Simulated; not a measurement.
# SnTe (Fm-3m): relaxation of cell and atoms with PBEsol

Aim: the relaxation of cell and atoms of SnTe with PBEsol.

Program: an electronic-structure code. These are calculated values, not measurements. Logs are shortened: lines on timing, memory, paths and dates and some standing lists are left out, and cuts for length are marked.

**1. The crystal as given**

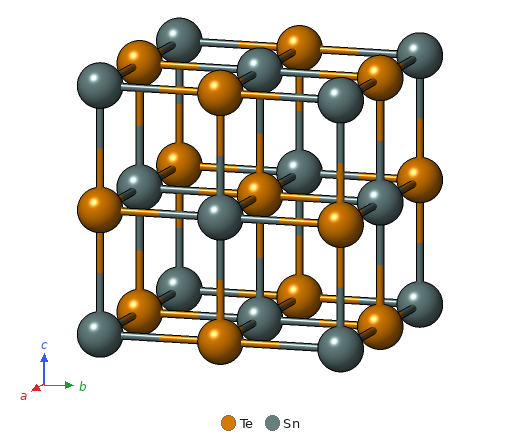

The structure, seen slightly off an axis (tellurium orange, tin teal).

**2. Relaxation of cell and atoms, PBEsol, target pressure 30 GPa, at which the enthalpy is minimised**

The input, input.yaml:

```yaml
crystal:
  lattice:
    - [0.0, 3.15085, 3.15085]
    - [3.15085, 0.0, 3.15085]
    - [3.15085, 3.15085, 0.0]
  atoms:
    - { symbol: Te, position: [0.5, 0.5, 0.5] }
    - { symbol: Sn, position: [0.0, 0.0, 0.0] }
kpoints:
  mp_grid: { grid: [7, 7, 7] }
scf:
  occupations: { method: fermi_dirac, width: 0.05 }
hamiltonian:
  xc: pbesol
  pseudopotentials: { kind: all_electron, lapw: { basis_error: 0.001 } }
output:
  forces: true
  stress: true
relax:
  f_tol: 0.02
  max_steps: 60
  cell: { p_target: 30 }
```

Potentials or basis: all-electron LAPW, scalar-relativistic.

Launch:

```console
> dft run input.yaml --threads 1 --pin off --max-ram 3072MiB --backend cpu --events-out ev --progress --plain --runs-dir out
```

What it wrote:

```text
Warning: RAYON_NUM_THREADS=1 ignored (pool sized by the plan → 1); use --threads N
The last accepted step is kept in <dir> (removed where the run ends without a failure and the disk answers)
LAPW: plane waves up to 7.267 Å⁻¹, error target 1.0e-3 eV per atom; small_component_spin mean_spin; Sn in spheres of 1.542 Å, 22 of its electrons in bands, Dirac shells []; Te in spheres of 1.514 Å, 24 of its electrons in bands, Dirac shells [] (how accurate: hamiltonian.pseudopotentials.lapw.basis_error, Limitations)
Engine: dft, aarch64-unknown-linux-gnu
Pseudopotentials: kind: all_electron
Pseudopotential: Te, LAPW, valence charge 24, lapw/all_electron/scalar/gaussian/Te, Koelling and Harmon's equation, gaussian nucleus
Pseudopotential: Sn, LAPW, valence charge 22, lapw/all_electron/scalar/gaussian/Sn, Koelling and Harmon's equation, gaussian nucleus
Functional definition: PBEsol
  exchange = pbesol_x
  correlation = pbesol_c
Crystal: 2 atoms, lattice volume = 62.562 Å³
Basis set: ecut = 201.2170339243308 eV, 411 PW (Γ), exchange–correlation at level 2
Bands: 28, of which v1, the nominal top of the filled ones, is band 23 counted from 1 (22 counted from 0)
Symmetry: 48 space group operations
Space group: Fm-3m (ITA 225), of the structure as read, at distance tolerance 4.0e-5 Å
k-points: 20 of 343
Non-local potential: Te, projectors of the file, none
Non-local potential: Sn, projectors of the file, none
Initial density: superposition of atomic densities (chi_scale 0.1, normalization cell, long waves kept (reshape's long-wave potential 0.00 eV rms))
Initial wavefunctions: plane waves of lowest kinetic energy (no species holds an atomic orbital)
Functional: x = pbesol(κ = 0.804, μ = 0.12345679012345678), c = pbesol(β = 0.046)
iter 1 solved again at ethr=3.87e-4 eV; its pass at ethr=1.00e-1 eV (dr2=1.78e-1 eV) is discarded
SCF iter   1: F=—  HF=-352821.585856 eV  |F-HF|=—  |Δ(HF+E_count)|=         —  Δρ=1.18e-2  dr2=1.79e-1  ethr=3.87e-4  ⟨swp⟩=2.7  Hψ=3587  notcnv=0
preconditioner: auto → none  [insulator: Δε(μ)=0.668 eV  Ē_g=17.428 eV  σ=0.050 eV  W_gap=1.00  n_scr=14 (ndim 8)  ℏωp=21.0 eV  f_vac=0.029  D(μ)=0.00/eV (n_scr^D=0)  ε∞_Penn≈2.5]
iter 2 solved again at ethr=1.55e-5 eV; its pass at ethr=3.87e-4 eV (dr2=7.15e-3 eV) is discarded
SCF iter   2: F=—  HF=-352821.539563 eV  |F-HF|=—  |Δ(HF+E_count)|=   4.63e-2  Δρ=3.94e-3  dr2=7.16e-3  ethr=1.55e-5  ⟨swp⟩=2.0  Hψ=2901  notcnv=0
SCF iter   3: F=—  HF=-352821.535663 eV  |F-HF|=—  |Δ(HF+E_count)|=   3.90e-3  Δρ=2.27e-3  dr2=3.59e-3  ethr=1.55e-5  ⟨swp⟩=2.0  Hψ=1662  notcnv=0
SCF iter   4: F=—  HF=-352821.535809 eV  |F-HF|=—  |Δ(HF+E_count)|=   1.46e-4  Δρ=9.61e-4  dr2=6.23e-4  ethr=7.80e-6  ⟨swp⟩=2.0  Hψ=1661  notcnv=0
SCF iter   5: F=—  HF=-352821.535743 eV  |F-HF|=—  |Δ(HF+E_count)|=   6.56e-5  Δρ=2.10e-4  dr2=2.95e-5  ethr=1.35e-6  ⟨swp⟩=2.0  Hψ=1661  notcnv=0
SCF iter   6: F=—  HF=-352821.535744 eV  |F-HF|=—  |Δ(HF+E_count)|=   6.59e-7  Δρ=2.45e-5  dr2=3.60e-7  ethr=6.41e-8  ⟨swp⟩=2.0  Hψ=1661  notcnv=0
SCF iter   7: F=-352821.535744 eV  HF=-352821.535744 eV  |F-HF|=5.53e-9  |Δ(HF+E_count)|=   4.45e-8  Δρ=2.96e-6  dr2=5.36e-9  ethr=7.83e-10  ⟨swp⟩=2.0  Hψ=1663  notcnv=0
SCF 1 converged in 7 iterations: F = -352821.535744 eV  dr2 = 5.36e-9
relax step   1: F+E_penalty+E_count = -352821.53574408 eV  Δ(F+E_penalty+E_count) = +0.000e0 eV  max|allowed force component| = 3.903e-31 eV/Å  Δτ_max = 0.0000 Å  P = -0.369 GPa  Ω = 62.562 Å³  (7 SCF iters, accepted)
Crystal: 2 atoms, lattice volume = 53.851 Å³
Basis set: ecut = 222.36959411171702 eV, 411 PW (Γ), exchange–correlation at level 2
Initial density: handed on by an earlier stage of this run
Initial wavefunctions: those handed on with the density
iter 1 solved again at ethr=4.87e-5 eV; its pass at ethr=1.00e-1 eV (dr2=2.24e-2 eV) is discarded
SCF iter   1: F=—  HF=-352821.337224 eV  |F-HF|=—  |Δ(HF+E_count)|=         —  Δρ=4.27e-3  dr2=2.28e-2  ethr=4.87e-5  ⟨swp⟩=3.6  Hψ=2895  notcnv=0
preconditioner: auto → none  [insulator: Δε(μ)=0.425 eV  Ē_g=18.261 eV  σ=0.050 eV  W_gap=0.97  n_scr=14 (ndim 8)  ℏωp=22.6 eV  f_vac=0.020  D(μ)=0.04/eV (n_scr^D=0)  ε∞_Penn≈2.5]
iter 2 solved again at ethr=1.51e-6 eV; its pass at ethr=4.87e-5 eV (dr2=6.94e-4 eV) is discarded
SCF iter   2: F=—  HF=-352821.330180 eV  |F-HF|=—  |Δ(HF+E_count)|=   7.04e-3  Δρ=8.96e-4  dr2=6.94e-4  ethr=1.51e-6  ⟨swp⟩=2.0  Hψ=2811  notcnv=0
SCF iter   3: F=—  HF=-352821.329743 eV  |F-HF|=—  |Δ(HF+E_count)|=   4.37e-4  Δρ=4.98e-4  dr2=2.60e-4  ethr=1.51e-6  ⟨swp⟩=2.0  Hψ=1612  notcnv=0
SCF iter   4: F=—  HF=-352821.329727 eV  |F-HF|=—  |Δ(HF+E_count)|=   1.58e-5  Δρ=1.87e-4  dr2=3.67e-5  ethr=5.65e-7  ⟨swp⟩=2.0  Hψ=1612  notcnv=0
SCF iter   5: F=—  HF=-352821.329724 eV  |F-HF|=—  |Δ(HF+E_count)|=   3.11e-6  Δρ=3.72e-5  dr2=1.40e-6  ethr=7.99e-8  ⟨swp⟩=2.0  Hψ=1612  notcnv=0
SCF iter   6: F=-352821.329724 eV  HF=-352821.329724 eV  |F-HF|=8.91e-9  |Δ(HF+E_count)|=   1.22e-7  Δρ=4.05e-6  dr2=1.40e-8  ethr=3.05e-9  ⟨swp⟩=2.0  Hψ=1612  notcnv=0
SCF 2 converged in 6 iterations: F = -352821.329724 eV  dr2 = 1.40e-8
relax step   2: F+E_penalty+E_count = -352821.32972383 eV  Δ(F+E_penalty+E_count) = +2.060e-1 eV  max|allowed force component| = 5.752e-31 eV/Å  Δτ_max = 0.0000 Å  P = +9.225 GPa  Ω = 53.851 Å³  (6 SCF iters, accepted)
Crystal: 2 atoms, lattice volume = 45.989 Å³
Basis set: ecut = 247.04173101720312 eV, 411 PW (Γ), exchange–correlation at level 2
iter 1 solved again at ethr=3.95e-5 eV; its pass at ethr=1.00e-1 eV (dr2=1.82e-2 eV) is discarded
SCF iter   1: F=—  HF=-352820.495628 eV  |F-HF|=—  |Δ(HF+E_count)|=         —  Δρ=4.48e-3  dr2=1.81e-2  ethr=3.95e-5  ⟨swp⟩=3.4  Hψ=2914  notcnv=0
preconditioner: auto → none  [insulator: Δε(μ)=0.291 eV  Ē_g=18.932 eV  σ=0.050 eV  W_gap=0.74  n_scr=14 (ndim 8)  ℏωp=24.5 eV  f_vac=0.004  D(μ)=0.41/eV (n_scr^D=0)  ε∞_Penn≈2.7]
iter 2 solved again at ethr=1.67e-6 eV; its pass at ethr=3.94e-5 eV (dr2=7.68e-4 eV) is discarded
SCF iter   2: F=—  HF=-352820.490370 eV  |F-HF|=—  |Δ(HF+E_count)|=   5.26e-3  Δρ=1.12e-3  dr2=7.67e-4  ethr=1.67e-6  ⟨swp⟩=2.0  Hψ=2754  notcnv=0
SCF iter   3: F=—  HF=-352820.490184 eV  |F-HF|=—  |Δ(HF+E_count)|=   1.86e-4  Δρ=5.39e-4  dr2=2.06e-4  ethr=1.67e-6  ⟨swp⟩=2.0  Hψ=1585  notcnv=0
SCF iter   4: F=—  HF=-352820.490181 eV  |F-HF|=—  |Δ(HF+E_count)|=   2.62e-6  Δρ=8.88e-5  dr2=4.14e-6  ethr=4.48e-7  ⟨swp⟩=2.0  Hψ=1585  notcnv=0
SCF iter   5: F=—  HF=-352820.490182 eV  |F-HF|=—  |Δ(HF+E_count)|=   1.18e-6  Δρ=1.13e-5  dr2=3.96e-8  ethr=8.99e-9  ⟨swp⟩=2.4  Hψ=1595  notcnv=0
SCF iter   6: F=-352820.490183 eV  HF=-352820.490183 eV  |F-HF|=4.48e-9  |Δ(HF+E_count)|=   8.09e-9  Δρ=4.52e-6  dr2=4.65e-9  ethr=8.61e-11  ⟨swp⟩=2.8  Hψ=1637  notcnv=0
SCF 3 converged in 6 iterations: F = -352820.490183 eV  dr2 = 4.65e-9
relax step   3: F+E_penalty+E_count = -352820.49018251 eV  Δ(F+E_penalty+E_count) = +8.395e-1 eV  max|allowed force component| = 1.972e-31 eV/Å  Δτ_max = 0.0000 Å  P = +26.854 GPa  Ω = 45.989 Å³  (6 SCF iters, accepted)
Crystal: 2 atoms, lattice volume = 44.823 Å³
Basis set: ecut = 251.30812563940492 eV, 411 PW (Γ), exchange–correlation at level 2
iter 1 solved again at ethr=3.48e-7 eV; its pass at ethr=1.00e-1 eV (dr2=1.60e-4 eV) is discarded
SCF iter   1: F=—  HF=-352820.279651 eV  |F-HF|=—  |Δ(HF+E_count)|=         —  Δρ=4.69e-4  dr2=1.72e-4  ethr=3.48e-7  ⟨swp⟩=4.1  Hψ=3019  notcnv=0
preconditioner: auto → none  [insulator: Δε(μ)=0.312 eV  Ē_g=19.012 eV  σ=0.050 eV  W_gap=0.77  n_scr=14 (ndim 8)  ℏωp=24.8 eV  f_vac=0.006  D(μ)=0.41/eV (n_scr^D=0)  ε∞_Penn≈2.7]
SCF iter   2: F=—  HF=-352820.279621 eV  |F-HF|=—  |Δ(HF+E_count)|=   2.93e-5  Δρ=1.68e-4  dr2=1.77e-5  ethr=3.48e-7  ⟨swp⟩=2.0  Hψ=1579  notcnv=0
SCF iter   3: F=—  HF=-352820.279621 eV  |F-HF|=—  |Δ(HF+E_count)|=   2.93e-7  Δρ=5.81e-5  dr2=2.39e-6  ethr=3.84e-8  ⟨swp⟩=2.0  Hψ=1579  notcnv=0
iter 4 solved again at ethr=6.63e-11 eV; its pass at ethr=5.20e-9 eV (dr2=3.05e-8 eV) is discarded
SCF iter   4: F=-352820.279621 eV  HF=-352820.279621 eV  |F-HF|=8.73e-9  |Δ(HF+E_count)|=   1.75e-7  Δρ=8.27e-6  dr2=3.05e-8  ethr=6.63e-11  ⟨swp⟩=2.0  Hψ=2722  notcnv=0
SCF 4 converged in 4 iterations: F = -352820.279621 eV  dr2 = 3.05e-8
relax step   4: F+E_penalty+E_count = -352820.27962130 eV  Δ(F+E_penalty+E_count) = +2.106e-1 eV  max|allowed force component| = 3.227e-31 eV/Å  Δτ_max = 0.0000 Å  P = +31.086 GPa  Ω = 44.823 Å³  (4 SCF iters, accepted)
Crystal: 2 atoms, lattice volume = 45.117 Å³
Basis set: ecut = 250.2166625889525 eV, 411 PW (Γ), exchange–correlation at level 2
iter 1 solved again at ethr=1.26e-8 eV; its pass at ethr=1.00e-1 eV (dr2=5.78e-6 eV) is discarded
SCF iter   1: F=—  HF=-352820.335568 eV  |F-HF|=—  |Δ(HF+E_count)|=         —  Δρ=1.17e-4  dr2=1.10e-5  ethr=1.26e-8  ⟨swp⟩=4.9  Hψ=3120  notcnv=0
preconditioner: auto → none  [insulator: Δε(μ)=0.307 eV  Ē_g=18.973 eV  σ=0.050 eV  W_gap=0.75  n_scr=14 (ndim 8)  ℏωp=24.7 eV  f_vac=0.008  D(μ)=0.40/eV (n_scr^D=0)  ε∞_Penn≈2.7]
SCF iter   2: F=—  HF=-352820.335566 eV  |F-HF|=—  |Δ(HF+E_count)|=   2.35e-6  Δρ=3.95e-5  dr2=9.67e-7  ethr=1.26e-8  ⟨swp⟩=2.0  Hψ=1585  notcnv=0
SCF iter   3: F=—  HF=-352820.335566 eV  |F-HF|=—  |Δ(HF+E_count)|=   5.94e-8  Δρ=1.48e-5  dr2=1.55e-7  ethr=2.10e-9  ⟨swp⟩=2.0  Hψ=1585  notcnv=0
iter 4 solved again at ethr=4.58e-12 eV; its pass at ethr=3.37e-10 eV (dr2=2.11e-9 eV) is discarded
SCF iter   4: F=-352820.335566 eV  HF=-352820.335566 eV  |F-HF|=4.66e-10  |Δ(HF+E_count)|=   8.67e-9  Δρ=2.06e-6  dr2=2.10e-9  ethr=4.58e-12  ⟨swp⟩=2.0  Hψ=2728  notcnv=0
SCF 5 converged in 4 iterations: F = -352820.335566 eV  dr2 = 2.10e-9
relax step   5: F+E_penalty+E_count = -352820.33556551 eV  Δ(F+E_penalty+E_count) = -5.594e-2 eV  max|allowed force component| = 4.448e-31 eV/Å  Δτ_max = 0.0000 Å  P = +29.976 GPa  Ω = 45.117 Å³  (4 SCF iters, accepted)
iter 1 solved again at ethr=4.56e-12 eV; its pass at ethr=1.00e-1 eV (dr2=2.10e-9 eV) is discarded
SCF iter   1: F=—  HF=-352820.335565 eV  |F-HF|=—  |Δ(HF+E_count)|=         —  Δρ=2.06e-6  dr2=2.10e-9  ethr=4.56e-12  ⟨swp⟩=5.0  Hψ=2840  notcnv=0
preconditioner: auto → none  [insulator: Δε(μ)=0.307 eV  Ē_g=18.974 eV  σ=0.050 eV  W_gap=0.75  n_scr=14 (ndim 8)  ℏωp=24.7 eV  f_vac=0.008  D(μ)=0.40/eV (n_scr^D=0)  ε∞_Penn≈2.7]
SCF iter   2: F=-352820.335565 eV  HF=-352820.335565 eV  |F-HF|=5.24e-10  |Δ(HF+E_count)|=   1.66e-8  Δρ=1.10e-6  dr2=6.61e-10  ethr=4.56e-12  ⟨swp⟩=2.3  Hψ=1593  notcnv=0
SCF 6 converged in 2 iterations: F = -352820.335565 eV  dr2 = 6.61e-10
relax step   6: F+E_penalty+E_count = -352820.33556464 eV  Δ(F+E_penalty+E_count) = +8.729e-7 eV  max|allowed force component| = 4.273e-31 eV/Å  Δτ_max = 0.0000 Å  P = +29.976 GPa  Ω = 45.117 Å³  stress off target by 2.43e-2 GPa  SCF on the basis re-selected at this cell (its energy is not comparable with the rows above)  (2 SCF iters)
basis re-selected at this cell: Δ(F+E_penalty+E_count) = +8.729e-7 eV, ΔP = +0.000 GPa vs the last step (what re-selecting the basis moved, after the strain that the cell walked since its last selection, with what the two solves' SCF thresholds leave and, on support functions, any second-order correction that the steps lacked; it is no measure of the basis error at this ecutwfc). This SCF's stress stands 2.43e-2 GPa from its target on what of the cell is left free (relax.cell.stress_tol is 5.00e-2 GPa) and its largest allowed force component is 4.27e-31 eV/Å (relax.f_tol is 2.00e-2 eV/Å): within both
SCF converged after 2 iterations
Free energy (F): -352820.335565 eV
Harris-Foulkes:  -352820.335565 eV  (|F-HF|=5.24e-10)
Internal energy: -352820.332196 eV  (E = F + TS)
E sigma→0 (E₀):  -352820.333881 eV
Entropy (-TS):   -0.003368 eV (-1.684 meV/atom)
Fermi energy:    18.562676 eV
--- Per-component energies (eV) ---
  E_band       = -1574.543252
  E_kinetic    = 371872.793543
  E_xc         = -9139.872792
  E_electrostatic = -715553.252947  (all electrons and nuclei)
  E_smearing   = -0.003368  (= −TS)
  E_closure    = 0.000000  (closes the sum)
  E_atoms      = -352813.230818  (free atoms, spherical and without spin; not in F)
  Σ components = -352820.335565   (vs F -352820.335565, Δ=0.00e0)
  Basis errors (estimates in eV, not in F): energy 5.7e-4 per atom: plane waves 5.6e-4 (3.1e-4 summed), levels above the bands 5.1e-39, relativity 1.1e-8, radial functions 9.5e-6, core shells 6.5e-8; eigenvalues (radial functions only) 9.4e-7; not estimated: angular momenta, meshes, grids; target (lapw.basis_error) 1.0e-3; muffin-tin radii Sn 1.383 Å, Te 1.358 Å
--- Forces (eV/Å), atoms counted from 1 ---
  atom   1  Te     0.00000000    -0.00000000    -0.00000000
  atom   2  Sn    -0.00000000    -0.00000000    -0.00000000
  max |Σ_I F_I| component: 8.22e-31 eV/Å
--- Stress (GPa, compression-positive) ---
       29.975689      -0.000000      -0.000000
       -0.000000      29.975689      -0.000000
       -0.000000      -0.000000      29.975689
  P = ⅓ Tr σ = 29.9757 GPa (299.757 kbar)
--- Relaxed structure (5 steps of the walk, 5 accepted, 1 SCFs on fresh bases) ---
  F+E_penalty+E_count = -352820.33556464 eV   max|allowed force component| = 4.273e-31 eV/Å   (the final SCF, on the basis selected at the relaxed cell)
  cell:  # Å, volume = 45.1166 Å³
    - [6.655829717969864e-34, 2.825543426344961, 2.825543426344961]
    - [2.825543426344961, -4.089036056398711e-33, 2.825543426344961]
    - [2.825543426344961, 2.825543426344961, -4.2514510399472576e-33]
  atoms:
    - { symbol: Te, position: [0.5, 0.5, 0.5] }
    - { symbol: Sn, position: [-2.546839139156111e-36, 3.1835489239458424e-36, 3.183548923945869e-36] }
```

It took 25 s on 1 thread of Arm Neoverse V1, shared host; peak memory 0.28 GiB.

What came out:

```yaml
Free_energy: -352820.3356 eV
Relaxed_volume: 22.56 Å³/atom
Relaxed_cell: a = 3.996 Å, b = 3.996 Å, c = 3.996 Å, α = 60.00°, β = 60.00°, γ = 60.00°
Space_group_after_relaxing: Fm-3m (No. 225)
Energy_change_on_relaxing_the_enthalpy_is_what_falls: +600.1 meV/atom
Ionic_steps: 6
Pressure_after_relaxing: 30.0 GPa
```

The path:
| step | energy change (eV) | largest force (eV/Å) | volume (Å³) |
| --- | --- | --- | --- |
| 1 | 0.0000 | 0.0000 | 62.56 |
| 2 | 0.2060 | 0.0000 | 53.85 |
| 3 | 1.0456 | 0.0000 | 45.99 |
| 4 | 1.2561 | 0.0000 | 44.82 |
| 5 | 1.2002 | 0.0000 | 45.12 |
| 6 | 1.2002 | 0.0000 | 45.12 |

Final structure:
```yaml
crystal:
  lattice:
    - [0.00000, 2.82554, 2.82554]
    - [2.82554, 0.00000, 2.82554]
    - [2.82554, 2.82554, 0.00000]
  atoms:
    - { symbol: Te, position: [0.50000, 0.50000, 0.50000] }
    - { symbol: Sn, position: [0.00000, 0.00000, 0.00000] }
```

Caveat: the volume moved by over 15 %. Zero-point motion and thermal expansion aren't in these numbers.
